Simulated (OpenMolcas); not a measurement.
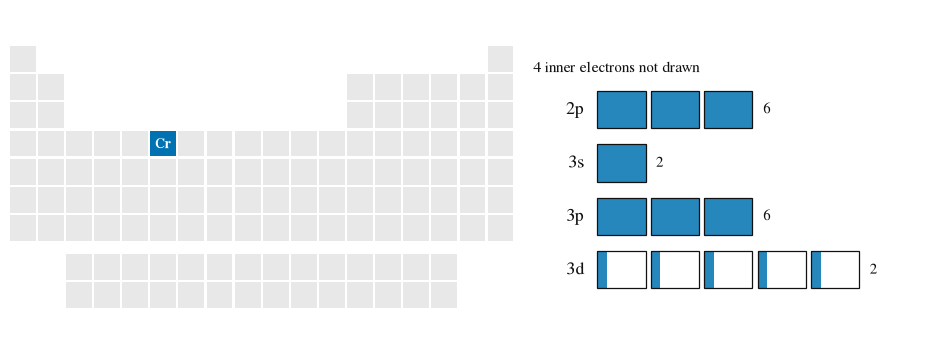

Figure 1. Left, the place of chromium in the periodic table; right, the outer shells of the leading configuration of the lowest level: a box for each of the 2l + 1 orbitals, shaded by the share of the shell that is filled, with the electron count at the right.

## Multiconfigurational calculation for Cr⁴⁺

Cr⁴⁺, among 6 point charges of −2.2 e at 1.83 Å, tetragonal octahedron (D4h), axial distortion 1.06, whose field is part of the energies. Computed at this level: state-averaged SS-CASPT2, IPEA shift 0.25, imaginary shift 0.1 hartree, closed shells 3s 3p correlated, active space 2 electrons in the shell 3d, basis ANO-RCC-VDZP, DKH2 scalar Hamiltonian, spin-orbit coupling by RASSI with atomic mean-field integrals (OpenMolcas).

### Key numbers

- outcome: converged
- energy of the lowest spin-free term: −1061.22808 hartree
- energy of the lowest spin-orbit level: −1061.22904 hartree
- CASPT2 correlation energy: −0.2300 hartree
- largest spread among components of a term: 0.0 cm⁻¹
- lowest reference weight: 0.955
- hardware: 1 thread of AMD EPYC 7571, 12 GiB of memory available, shared host
- wall time: 4.6 s
- peak memory: 0.35 GiB

### Notes

Limits: point charges lack covalency, field too small at true ligand charges.

### Input file
```
&GATEWAY
Coord
1

Cr 0.0 0.0 0.0
Basis=ANO-RCC-VDZP
Group=XYZ
NoMove
AngMom=0.0 0.0 0.0
AMFI
XField
3 Angstrom 0
1.830000 0.000000 0.000000 -2.200000
0.000000 1.830000 0.000000 -2.200000
0.000000 0.000000 1.939800 -2.200000
&SEWARD
&RASSCF
FileOrb=start.orb
Symmetry=1
Spin=3
nActEl=2 0 0
Inactive=3 6
Ras2=5 0
CIRoot=10 10 1
SDav=10
CIMx=300
Iter=120 100
PrWF=0.3
OrbListing=Nothing
MaxOrb=0
>>> COPY $Project.JobIph JOB001
&RASSCF
FileOrb=start.orb
Symmetry=1
Spin=1
nActEl=2 0 0
Inactive=3 6
Ras2=5 0
CIRoot=15 15 1
SDav=15
CIMx=300
Iter=120 100
PrWF=0.3
OrbListing=Nothing
MaxOrb=0
>>> COPY $Project.JobIph JOB002
&RASSI
NrOfJobIphs=2 10 15
1 2 3 4 5 6 7 8 9 10
1 2 3 4 5 6 7 8 9 10 11 12 13 14 15
IphNames
JOB001
JOB002
EJob
SpinOrbit
DIPRint=1.0
SOCoupling=1000.0
Subsets=2
Property=9
'ANGMOM' 1 'ANGMOM' 2 'ANGMOM' 3 'MLTPL  1' 1 'MLTPL  1' 2 'MLTPL  1' 3
'AMFI' 1 'AMFI' 2 'AMFI' 3
SOProperty=3
'ANGMOM' 1 'ANGMOM' 2 'ANGMOM' 3
>>> COPY JOB001 $Project.JobIph
&CASPT2
Multistate=10 1 2 3 4 5 6 7 8 9 10
NoMult
Frozen=2 3
IPEA=0.25
Imaginary=0.1
MaxIter=60
WThr=0.0 0.3 0.05
PrWF=0.5
NoMix
>>> COPY JOB002 $Project.JobIph
&CASPT2
Multistate=15 1 2 3 4 5 6 7 8 9 10 11 12 13 14 15
NoMult
Frozen=2 3
IPEA=0.25
Imaginary=0.1
MaxIter=60
WThr=0.0 0.3 0.05
PrWF=0.5
NoMix
```

The file start.orb holds starting orbitals from an earlier step. A driver script formed the levels outside the program, from RASSI's spin-orbit matrix and the CASPT2 energies (for multi-state variants, the effective Hamiltonian), averaged over the components of each term or state. The log and the time are those of the CASPT2 step.

Command:
```bash
OMP_NUM_THREADS=1 MOLCAS_MEM=1689 MOLCAS_PROJECT=a pymolcas a.inp > a.log  # once for each step of the input, in one work folder
```

### Log (extracts)
```
--- CASPT2 ---
Orbital specifications:
      -----------------------

      Symmetry species                           1   2
                                                ag  au
      Frozen orbitals                            2   3
      Inactive orbitals                          1   3
      Active orbitals                            5   0
      Secondary orbitals                         7  13
      Deleted orbitals                           0   0
      Number of basis functions                 15  19
Type of calculation                        SS-CASPT2
      Fock operator                              state-specific
      IPEA shift                                 0.25
      Real shift                                 0.00
      Imaginary shift                            0.10
      The input orbitals will be transformed to quasi-canonical
Reference energy:       -1060.9980859853
      E2 (Non-variational):      -0.2299249470
      Shift correction:          -0.0000641734
      E2 (Variational):          -0.2299891204
      Total energy:           -1061.2280751057
      Residual norm:              0.0000001297
      Reference weight:           0.96443
      Contributions to the CASPT2 correlation energy
      Active & Virtual Only:         -0.0035723489
      One Inactive Excited:          -0.0778208132
      Two Inactive Excited:          -0.1485317849
Reference energy:       -1060.9944783948
      E2 (Non-variational):      -0.2303155750
      Shift correction:          -0.0000651367
      E2 (Variational):          -0.2303807117
      Total energy:           -1061.2248591065
      Residual norm:              0.0000001829
      Reference weight:           0.96422
      Contributions to the CASPT2 correlation energy
      Active & Virtual Only:         -0.0036225788
      One Inactive Excited:          -0.0780823091
      Two Inactive Excited:          -0.1486106872
::    CASPT2 Root  1     Total energy:  -1061.22807511
::    CASPT2 Root  2     Total energy:  -1061.22485911
::    CASPT2 Root  3     Total energy:  -1061.22485911
::    CASPT2 Root  4     Total energy:  -1061.20515874
::    CASPT2 Root  5     Total energy:  -1061.20497267
::    CASPT2 Root  6     Total energy:  -1061.20497268
::    CASPT2 Root  7     Total energy:  -1061.17955529
::    CASPT2 Root  8     Total energy:  -1061.14032154
::    CASPT2 Root  9     Total energy:  -1061.14032153
::    CASPT2 Root 10     Total energy:  -1061.12567764
--- CASPT2 ---
Orbital specifications:
      -----------------------

      Symmetry species                           1   2
                                                ag  au
      Frozen orbitals                            2   3
      Inactive orbitals                          1   3
      Active orbitals                            5   0
      Secondary orbitals                         7  13
      Deleted orbitals                           0   0
      Number of basis functions                 15  19
Type of calculation                        SS-CASPT2
      Fock operator                              state-specific
      IPEA shift                                 0.25
      Real shift                                 0.00
      Imaginary shift                            0.10
      The input orbitals will be transformed to quasi-canonical
Reference energy:       -1060.9209548671
      E2 (Non-variational):      -0.2426484951
      Shift correction:          -0.0000748256
      E2 (Variational):          -0.2427233206
      Total energy:           -1061.1636781878
      Residual norm:              0.0000001925
      Reference weight:           0.96113
      Contributions to the CASPT2 correlation energy
      Active & Virtual Only:         -0.0081681483
      One Inactive Excited:          -0.0786105575
      Two Inactive Excited:          -0.1558697892
Reference energy:       -1060.9165723097
      E2 (Non-variational):      -0.2404470947
      Shift correction:          -0.0000715548
      E2 (Variational):          -0.2405186495
      Total energy:           -1061.1570909592
      Residual norm:              0.0000000915
      Reference weight:           0.96194
      Contributions to the CASPT2 correlation energy
      Active & Virtual Only:         -0.0074002168
      One Inactive Excited:          -0.0789201982
      Two Inactive Excited:          -0.1541266797
::    CASPT2 Root  1     Total energy:  -1061.16367819
::    CASPT2 Root  2     Total energy:  -1061.15709096
::    CASPT2 Root  3     Total energy:  -1061.15966417
::    CASPT2 Root  4     Total energy:  -1061.15966418
::    CASPT2 Root  5     Total energy:  -1061.15148015
::    CASPT2 Root  6     Total energy:  -1061.11555663
::    CASPT2 Root  7     Total energy:  -1061.11362552
::    CASPT2 Root  8     Total energy:  -1061.11362554
::    CASPT2 Root  9     Total energy:  -1061.10588366
::    CASPT2 Root 10     Total energy:  -1061.10287057
::    CASPT2 Root 11     Total energy:  -1061.10287058
::    CASPT2 Root 12     Total energy:  -1061.09098692
::    CASPT2 Root 13     Total energy:  -1061.08757565
::    CASPT2 Root 14     Total energy:  -1061.08385721
::    CASPT2 Root 15     Total energy:  -1060.96389299
```

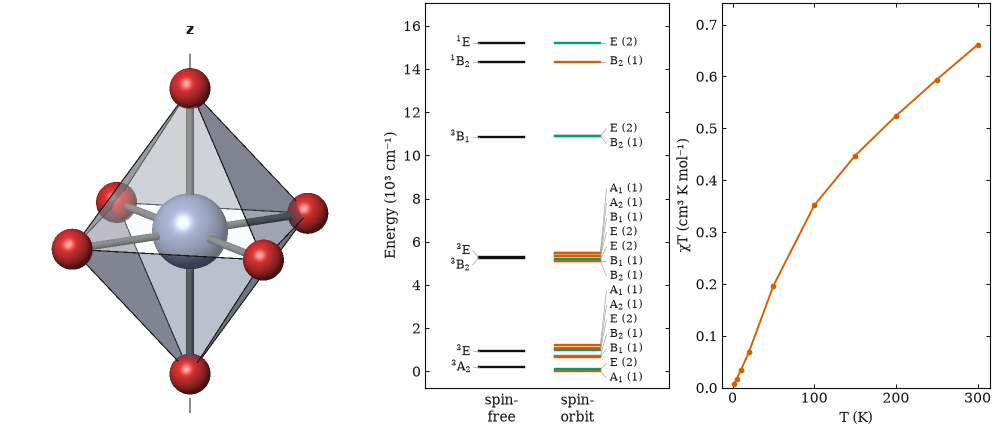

Figure 2. Cr⁴⁺ (3d²) among 6 point charges of −2.2 e at 1.83 Å, arranged as: tetragonal octahedron (D4h), axial distortion 1.06, with its levels and susceptibility. Labels give the representation in O, Td, D4 or D3 as the site allows (double group for half-integer spin) where it could be assigned and, in brackets, the degeneracy; spin-free states, where drawn, share the zero of the spin-orbit levels. Powder susceptibility by Van Vleck's formula. The ground level is A₁, non-degenerate, 100 % from states of spin multiplicity 3. The next level lies at 89 cm⁻¹ (E). The lowest spin-free state is ³A₂, from the free-ion F term; of the same spin there follow at 706 cm⁻¹ (³E), 5,030 cm⁻¹ (³B₂) and 5,070 cm⁻¹ (³E) above it. χT is 0.00677 cm³ K mol⁻¹ at 2 K and 0.661 at 300 K, an effective moment of 2.30 μB.
